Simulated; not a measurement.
# Relaxation around a Ta vacancy in LiTaO₃

A Ta vacancy in LiTaO₃, a crystal with space group R3c: charge state −2, in a supercell of 79 atoms whose total spin moment was set to 1 μB. The atoms were relaxed with PBEsol.

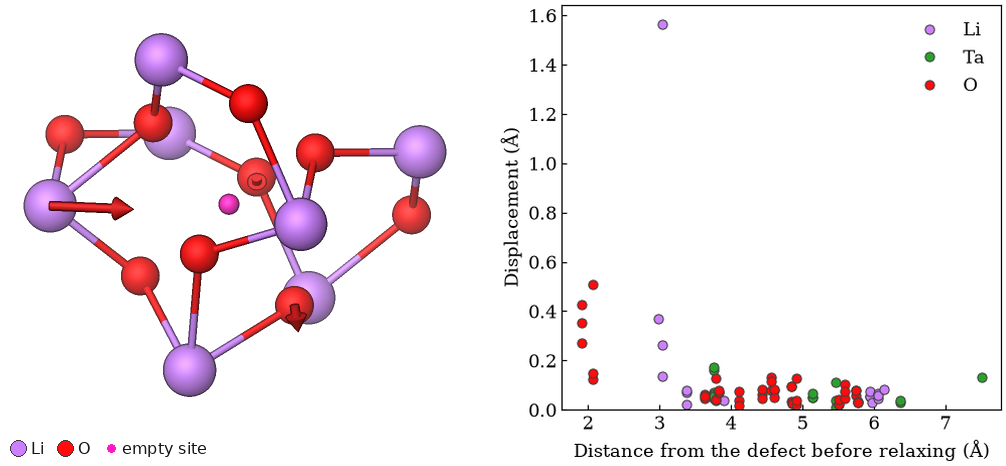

Left: the surroundings of the defect before relaxing, with arrows that show the displacements. Right: how far each atom moves.

The nearest neighbours of the empty site are six O. Their distance from it grows from 1.99 to 2.24 Å on average. Two Li from farther out come as near as that, 1.70–2.62 Å away. The largest displacement is 1.57 Å; beyond 5.1 Å, half the shortest distance between a defect and its periodic image, no atom moves by more than 0.14 Å.

Run time: 11 min on 4 threads of Arm Neoverse V2, shared host (relaxation of atoms, PBEsol, spin-polarised, Li16Ta15O48, 79 atoms, charge -2, k-mesh 1×1×1, cutoff 420 eV).
